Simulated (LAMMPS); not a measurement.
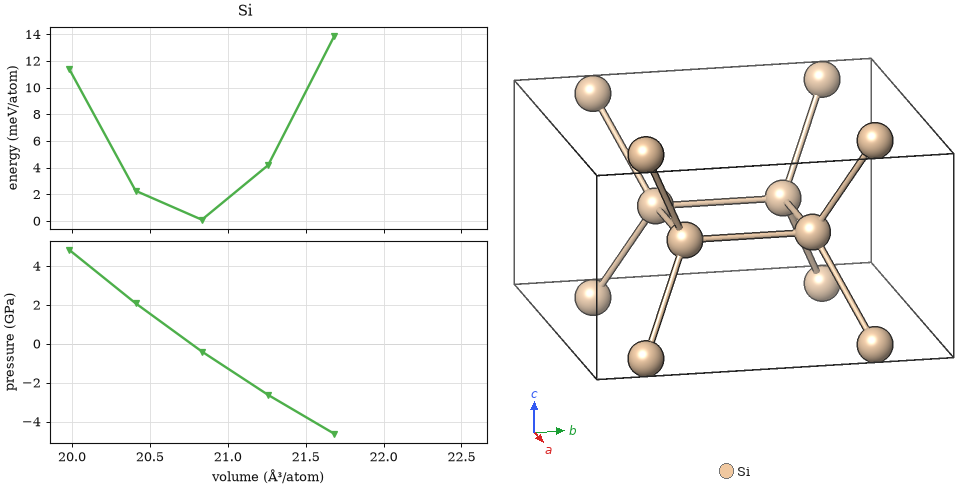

Plotted: energy and pressure against volume for Si, space group I4/mmm (No. 139). The conventional cell is drawn beside the plot.

Cell as given: a = 5.081 Å, b = 5.081 Å, c = 5.081 Å, α = 98.23°, β = 98.23°, γ = 135.53°; 4 atoms.

How it was computed, with LAMMPS 22 Jul 2025 update 4: interatomic potential or force field; energies at scaled volumes of the given cell, shape and fractions fixed unless a setting frees them, counted from the fit's minimum, third-order Birch-Murnaghan fit.

- method: spline MEAM
- potentials: Si_2.meam.spline

The points at volume 22.11 Å³/atom and 22.53 Å³/atom are left out of the plot. What values does the calculation give there?

```json
{"volume (Å³/atom)": "22.11", "energy (meV/atom)": "28.55", "pressure (GPa)": "-6.39"}
{"volume (Å³/atom)": "22.53", "energy (meV/atom)": "47.57", "pressure (GPa)": "-7.91"}
```

Limits of the calculation: shape and atomic fractions are frozen while scaling, which makes layered, chain and framework solids too stiff.

Time and hardware: the LAMMPS run behind this took 0.12 s (wall time) on one thread of Intel Xeon Platinum 8259CL (Skylake/Cascade Lake). Command: `lmp -in in.lammps -log none -nocite`. The host was shared with other jobs.
